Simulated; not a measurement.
**SiNH2 (doublet): one geometry, many settings at a displaced geometry (v2)**

Aim: run SiNH2 (doublet) at one geometry under a spread of methods and options, and see what each costs and gives.

Computed with an electronic-structure code, Gaussian basis. Level: the settings change from run to run.

25 further runs of the same task are left out: 10 for a known fault of the program, 6 that didn't finish, 9 set aside as unsound or not needed.

### Step 1. What is computed

The geometry is a PBE0/def2-TZVP stationary point (not a proven minimum) with its atoms shifted at random (size 0.100 Å).

4 atoms, charge 0, spin multiplicity 2.

Atoms are counted from 1 here; the program's logs count them from 0.

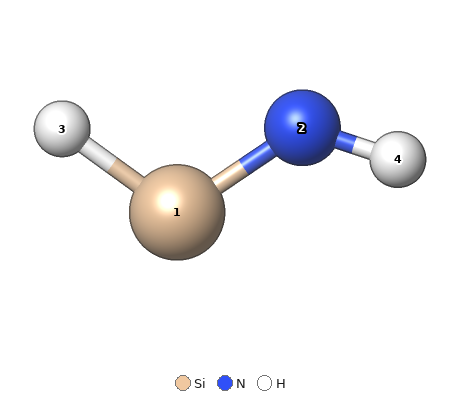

The structure; silicon light orange, nitrogen blue, hydrogen white; atoms are numbered from 1 in the order of the file.

### Step 2. HF/6-31++G**

The input, in.yaml:

```yaml
crystal:
  periodic: [false, false, false]
  atoms:
    - {symbol: Si, position_ang: [0.054491, -0.122370, 0.529022]}
    - {symbol: N, position_ang: [-0.110383, 0.196153, -1.023143]}
    - {symbol: H, position_ang: [-0.033763, 1.148233, 1.319184]}
    - {symbol: H, position_ang: [0.049346, -0.464295, -1.842035]}
basis:
  gaussian: {orbitals: "6-31++G**"}
magnetization: {spin_polarized: true, initial_magnetization: 1}
hamiltonian: {xc: hf}
output: {orbitals: {seedname: orbitals}}
```

Launch:

```bash
> dft run in.yaml --threads 1 --pin off --events-out ev --progress --plain --max-ram 2393MiB
```

The log of the run:

```text
Functional definition: HF
  name "HF"
  cite "Fock, Z. Phys. 61, 126 (1930) doi:10.1007/BF01340294"
  parent pbe
  exchange = exact_x
  correlation = 0
479 factors; integrals over basis functions are off by at most 8.4e-4 eV
mean field evaluation 1: about -9368.4632 eV, gradient 3.0e1 eV
mean field evaluation 2: about -9368.4914 eV, gradient 3.0e1 eV
mean field evaluation 4: about -9372.8812 eV, gradient 2.7e0 eV
mean field evaluation 8: about -9372.9945 eV, gradient 3.3e-1 eV
mean field evaluation 16: about -9373.0320 eV, gradient 1.3e-1 eV
mean field evaluation 32: about -9373.0345 eV, gradient 2.6e-3 eV
mean field evaluation 64: about -9373.0260 eV, gradient 1.6e-1 eV
mean field evaluation 96: about -9372.0323 eV, gradient 3.8e0 eV
mean field evaluation 128: about -9372.6575 eV, gradient 2.2e0 eV
mean field evaluation 160: about -9371.5949 eV, gradient 4.8e-1 eV
mean field evaluation 192: about -9372.9872 eV, gradient 5.1e-1 eV
mean field evaluation 224: about -9373.0345 eV, gradient 3.0e-5 eV
mean field -9373.03453730 eV, -344.4526659749 hartree, gradient 1.8e-5 eV, S^2 0.836793; 1 other end points of the search recorded, 0 dependent functions left out
reference -9373.03453730 eV, -344.4526659749 hartree; 12, 11 occupied and 42, 43 virtual orbitals, 479 factors
Total energy: -9373.03453730 eV, -344.4526659749 hartree
```

Run time: 1.3 s. Hardware: 1 thread of Arm Neoverse V1, shared host.

From the report: ⟨S²⟩ of the determinant 0.837 (pure doublet: 0.75).

### Step 3. BCCD on ROHF/6-31G

Edit in.yaml of step 2 so:

```diff
@@ -8,5 +8,5 @@
 basis:
-  gaussian: {orbitals: "6-31++G**"}
-magnetization: {spin_polarized: true, initial_magnetization: 1}
-hamiltonian: {xc: hf}
-output: {orbitals: {seedname: orbitals}}
+  gaussian: {orbitals: 6-31G}
+magnetization: {spin_polarized: false, initial_magnetization: 1}
+correlation: {method: bccd, electrons: outside_noble_gas, diis_vectors: 12}
+output: {forces: true}
```

The command is unchanged.

The log of the run (excerpt; [...] marks lines left out):

```text
Functional definition: HF
  name "HF"
  cite "Fock, Z. Phys. 61, 126 (1930) doi:10.1007/BF01340294"
  parent pbe
[...]
336 factors; integrals over basis functions are off by at most 2.4e-4 eV
[...]
mean field -9370.79301380 eV, -344.3702915056 hartree, gradient 4.5e-6 eV, S^2 0.750000; 8 other end points of the search recorded, 0 dependent functions left out
[...]
determinant -9370.79301380 eV, -344.3702915056 hartree, with singles and doubles -9375.95476555 eV, -344.5599823835 hartree
determinant -9369.38651615 eV, -344.3186036703 hartree, with singles and doubles -9373.39526358 eV, -344.4659224211 hartree
determinant -9367.77670394 eV, -344.2594441628 hartree, with singles and doubles -9373.34723799 eV, -344.4641575130 hartree
6 core orbitals not correlated: weight in the atoms' cores, before any rotation towards them, 1.000 or more for the frozen orbitals, at most 0.000 for the correlated occupied ones
reference -9370.79301380 eV, -344.3702915056 hartree; 6, 5 occupied and 14, 15 virtual orbitals, 336 factors
second order -4.19656618 eV of doubles, -0.08546454 eV of singles
cycle   1  -5.05754169 eV  change    1.0e-1 eV  update   6.3e-2
[...]
cycle  18  -5.12562251 eV  change    2.5e-7 eV  update   5.6e-7
WARN: the results are in doubt because among natural orbitals full CI differs from the method by -0.124 eV
[...]
Total energy: -9375.91863632 eV, -344.5586546587 hartree
Atom 0 at     0.054491    -0.122370     0.529022 Å, force     0.410798    -1.010283     3.371421 eV/Å
Atom 1 at    -0.110383     0.196153    -1.023143 Å, force     0.260164    -0.897938    -4.835153 eV/Å
Atom 2 at    -0.033763     1.148233     1.319184 Å, force    -0.137890     0.581096     0.463132 eV/Å
Atom 3 at     0.049346    -0.464295    -1.842035 Å, force    -0.533072     1.327125     1.000601 eV/Å
Dipole moment:     0.090001    -0.258311     0.081293 e Å
In doubt: among natural orbitals full CI differs from the method by -0.124 eV
```

It took 1.8 s on 1 thread of Arm Neoverse V1, shared host.

From the report: correlation -5.1256 eV; largest double amplitude 0.11. The program marks this result as in doubt; its last lines say why.

### Step 4. BCCD(T)/6-31G

The input, in.yaml:

```yaml
crystal:
  periodic: [false, false, false]
  atoms:
    - {symbol: Si, position_ang: [0.054491, -0.122370, 0.529022]}
    - {symbol: N, position_ang: [-0.110383, 0.196153, -1.023143]}
    - {symbol: H, position_ang: [-0.033763, 1.148233, 1.319184]}
    - {symbol: H, position_ang: [0.049346, -0.464295, -1.842035]}
basis:
  gaussian: {orbitals: 6-31G, point_charges: [{charge: -1.00, position_ang: [3.528, -0.593, 0.649]}]}
magnetization: {spin_polarized: true, initial_magnetization: 1}
hamiltonian: {xc: {name: r2SCAN}}
correlation: {method: bccd_t, electrons: outside_noble_gas, diis_vectors: 12}
output: {forces: true}
```

The command is unchanged.

The log of the run (excerpt; [...] marks lines left out):

```text
Functional definition: r2SCAN
  name "r2SCAN"
  cite "Furness, Kaplan, Ning, Perdew & Sun, J. Phys. Chem. Lett. 11, 8208 (2020) doi:10.1021/acs.jpclett.0c02405"
  cite "Furness, Kaplan, Ning, Perdew & Sun, J. Phys. Chem. Lett. 11, 9248 (2020) doi:10.1021/acs.jpclett.0c03077"
  parent r2scan
[...]
336 factors; integrals over basis functions are off by at most 2.4e-4 eV
[...]
mean field -9394.77188212 eV, -345.2514986629 hartree, gradient 7.2e-6 eV, S^2 0.755170; 0 other end points of the search recorded, 0 dependent functions left out
6 core orbitals not correlated: weight in the atoms' cores, before any rotation towards them, 1.000 or more for the frozen orbitals, at most 0.000 for the correlated occupied ones
reference -9370.99647769 eV, -344.3777686655 hartree; 6, 5 occupied and 14, 15 virtual orbitals, 336 factors
second order -5.06627875 eV of doubles, -0.22648479 eV of singles
cycle   1  -4.85404317 eV  change    4.3e-1 eV  update   1.2e-1
[...]
cycle  16  -5.23396407 eV  change    7.8e-7 eV  update   1.2e-6
perturbative correction -0.22670091 eV, -0.0083311046 hartree
[...]
Total energy: -9376.45714266 eV, -344.5784444018 hartree
Atom 0 at     0.054491    -0.122370     0.529022 Å, force     0.838504    -1.319125     3.522469 eV/Å
Atom 1 at    -0.110383     0.196153    -1.023143 Å, force    -0.139065    -0.645955    -5.141375 eV/Å
Atom 2 at    -0.033763     1.148233     1.319184 Å, force    -0.060428     0.695798     0.501685 eV/Å
Atom 3 at     0.049346    -0.464295    -1.842035 Å, force    -0.315377     1.240390     1.094396 eV/Å
Dipole moment:     0.346308    -0.329495     0.175284 e Å
```

Wall time 4.6 s (1 thread of Arm Neoverse V1, shared host).

From the report: ⟨S²⟩ of the determinant 0.755 (pure doublet: 0.75); correlation -5.4607 eV; largest double amplitude 0.10.

### Step 5. CASSCF(3,2)/def2-mTZVP

The input, in.yaml:

```yaml
crystal:
  periodic: [false, false, false]
  atoms:
    - {symbol: Si, position_ang: [0.054491, -0.122370, 0.529022]}
    - {symbol: N, position_ang: [-0.110383, 0.196153, -1.023143]}
    - {symbol: H, position_ang: [-0.033763, 1.148233, 1.319184]}
    - {symbol: H, position_ang: [0.049346, -0.464295, -1.842035]}
basis:
  gaussian: {orbitals: def2-mTZVP}
magnetization: {spin_polarized: false, initial_magnetization: 1}
correlation: {active_space: {window: {electrons: 3, orbitals: 2}}}
```

Same command.

The log of the run:

```text
Functional definition: HF
  name "HF"
  cite "Fock, Z. Phys. 61, 126 (1930) doi:10.1007/BF01340294"
  parent pbe
  exchange = exact_x
  correlation = 0
410 factors; integrals over basis functions are off by at most 1.0e-3 eV
mean field evaluation 1: about -9369.5096 eV, gradient 4.0e1 eV
mean field evaluation 2: about -9369.5106 eV, gradient 4.0e1 eV
mean field evaluation 4: about -9373.4252 eV, gradient 5.3e0 eV
mean field evaluation 8: about -9373.5267 eV, gradient 3.7e-1 eV
mean field evaluation 16: about -9373.5410 eV, gradient 2.4e-4 eV
mean field evaluation 32: about -9373.4607 eV, gradient 1.6e-1 eV
mean field -9373.54099197 eV, -344.4712778407 hartree, gradient 1.7e-6 eV, S^2 0.750000; 3 other end points of the search recorded, 0 dependent functions left out
reference -9373.54099197 eV, -344.4712778407 hartree; 12, 11 occupied and 35, 36 virtual orbitals, 410 factors
state -9373.54099197 eV, -344.4712778407 hartree
Total energy: -9373.54099197 eV, -344.4712778407 hartree
```

Wall time 1.1 s (1 thread of Arm Neoverse V1, shared host).

From the report: 2 determinants; active occupations 2.00, 1.00. With so small a space the active step adds no correlation: the energy is the mean field's.

### Step 6. CCSD/6-31G*

Edit in.yaml of step 5 so:

```diff
@@ -8,4 +8,5 @@
 basis:
-  gaussian: {orbitals: def2-mTZVP}
-magnetization: {spin_polarized: false, initial_magnetization: 1}
-correlation: {active_space: {window: {electrons: 3, orbitals: 2}}}
+  gaussian: {orbitals: "6-31G*"}
+magnetization: {spin_polarized: true, initial_magnetization: 1}
+hamiltonian: {xc: {name: PBE0}}
+correlation: {method: ccsd, electrons: all}
```

Launched as before.

The log of the run (excerpt; [...] marks lines left out):

```text
Functional definition: PBE0
  name "PBE0"
  cite "Adamo & Barone, J. Chem. Phys. 110, 6158 (1999) doi:10.1063/1.478522"
  cite "Perdew, Burke & Ernzerhof, Phys. Rev. Lett. 77, 3865 (1996) doi:10.1103/PhysRevLett.77.3865"
  parent pbe
[...]
367 factors; integrals over basis functions are off by at most 9.9e-4 eV
[...]
mean field -9392.14872464 eV, -345.1550994035 hartree, gradient 5.4e-6 eV, S^2 0.757436; 2 other end points of the search recorded, 0 dependent functions left out
reference -9372.34627114 eV, -344.4273726601 hartree; 12, 11 occupied and 26, 27 virtual orbitals, 367 factors
second order -7.49481158 eV of doubles, -0.25252253 eV of singles
cycle   1  -7.37401733 eV  change    3.7e-1 eV  update   1.1e-1
[...]
cycle  11  -7.77668757 eV  change   -2.3e-5 eV  update   1.9e-5
Total energy: -9380.12295871 eV, -344.7131606570 hartree
```

Run time: 3 s. Hardware: 1 thread of Arm Neoverse V1, shared host.

From the report: ⟨S²⟩ of the determinant 0.757 (pure doublet: 0.75); correlation -7.7767 eV; T1 0.007; largest double amplitude 0.09. The orbitals are Kohn-Sham ones, so correlation energy and T1 don't compare with those on Hartree-Fock orbitals.

### Step 7. BCCD on ROHF/def2-mTZVP

Edit in.yaml of step 6 so:

```diff
@@ -8,5 +8,5 @@
 basis:
-  gaussian: {orbitals: "6-31G*"}
-magnetization: {spin_polarized: true, initial_magnetization: 1}
-hamiltonian: {xc: {name: PBE0}}
-correlation: {method: ccsd, electrons: all}
+  gaussian: {orbitals: def2-mTZVP}
+magnetization: {spin_polarized: false, initial_magnetization: 1}
+correlation: {method: bccd, electrons: outside_noble_gas}
+output: {forces: true}
```

Launched as before.

The log of the run (excerpt; [...] marks lines left out):

```text
Functional definition: HF
  name "HF"
  cite "Fock, Z. Phys. 61, 126 (1930) doi:10.1007/BF01340294"
  parent pbe
[...]
410 factors; integrals over basis functions are off by at most 1.0e-3 eV
[...]
mean field -9373.54099197 eV, -344.4712778407 hartree, gradient 1.7e-6 eV, S^2 0.750000; 5 other end points of the search recorded, 0 dependent functions left out
[...]
determinant -9373.54099197 eV, -344.4712778407 hartree, with singles and doubles -9381.06517502 eV, -344.7477864677 hartree
determinant -9372.28134133 eV, -344.4249865335 hartree, with singles and doubles -9378.80496287 eV, -344.6647252032 hartree
determinant -9370.42603183 eV, -344.3568051669 hartree, with singles and doubles -9378.33328285 eV, -344.6473912822 hartree
6 core orbitals not correlated: weight in the atoms' cores, before any rotation towards them, 1.000 or more for the frozen orbitals, at most 0.000 for the correlated occupied ones
reference -9373.54099197 eV, -344.4712778407 hartree; 6, 5 occupied and 35, 36 virtual orbitals, 410 factors
second order -7.08698395 eV of doubles, -0.07294910 eV of singles
cycle   1  -7.47785042 eV  change    4.6e-2 eV  update   3.0e-2
[...]
cycle  17  -7.49871845 eV  change    9.8e-8 eV  update   5.4e-7
[...]
Total energy: -9381.03971042 eV, -344.7468506609 hartree
Atom 0 at     0.054491    -0.122370     0.529022 Å, force     0.130057    -0.218048     0.836058 eV/Å
Atom 1 at    -0.110383     0.196153    -1.023143 Å, force     0.427042    -1.193692    -2.335193 eV/Å
Atom 2 at    -0.033763     1.148233     1.319184 Å, force    -0.093902     0.173957     0.193365 eV/Å
Atom 3 at     0.049346    -0.464295    -1.842035 Å, force    -0.463197     1.237784     1.305770 eV/Å
Dipole moment:     0.097758    -0.276745     0.184106 e Å
```

Wall time 6.5 s (1 thread of Arm Neoverse V1, shared host).

From the report: correlation -7.4987 eV; largest double amplitude 0.08.

### Step 8. The runs in one table

 † marks a result that the program doubts.

| level | correlated | functions | energy (eV) | time |
| --- | --- | --- | --- | --- |
| HF/6-31++G** |  | 54 | -9373.0345 | 1.3 s |
| BCCD on ROHF/6-31G † | outside noble gas | 26 | -9375.9186 | 1.8 s |
| BCCD(T)/6-31G (beside a point charge, on r2SCAN orbitals) | outside noble gas | 26 | -9376.4571 | 4.6 s |
| CASSCF(3,2)/def2-mTZVP |  | 47 | -9373.5410 | 1.1 s |
| CCSD/6-31G* (on PBE0 orbitals) | all | 38 | -9380.1230 | 3 s |
| BCCD on ROHF/def2-mTZVP | outside noble gas | 47 | -9381.0397 | 6.5 s |

### Step 9. Results

```
quantity                           value
    runs                               6
quickest   CASSCF(3,2)/def2-mTZVP, 1.1 s
 slowest  BCCD on ROHF/def2-mTZVP, 6.5 s
```

**Reading.** Total energies in different bases, with other cores or another treatment of relativity can't be set against each other. BCCD on ROHF/def2-mTZVP took 6 times as long as CASSCF(3,2)/def2-mTZVP; the jobs differ in more than the method.
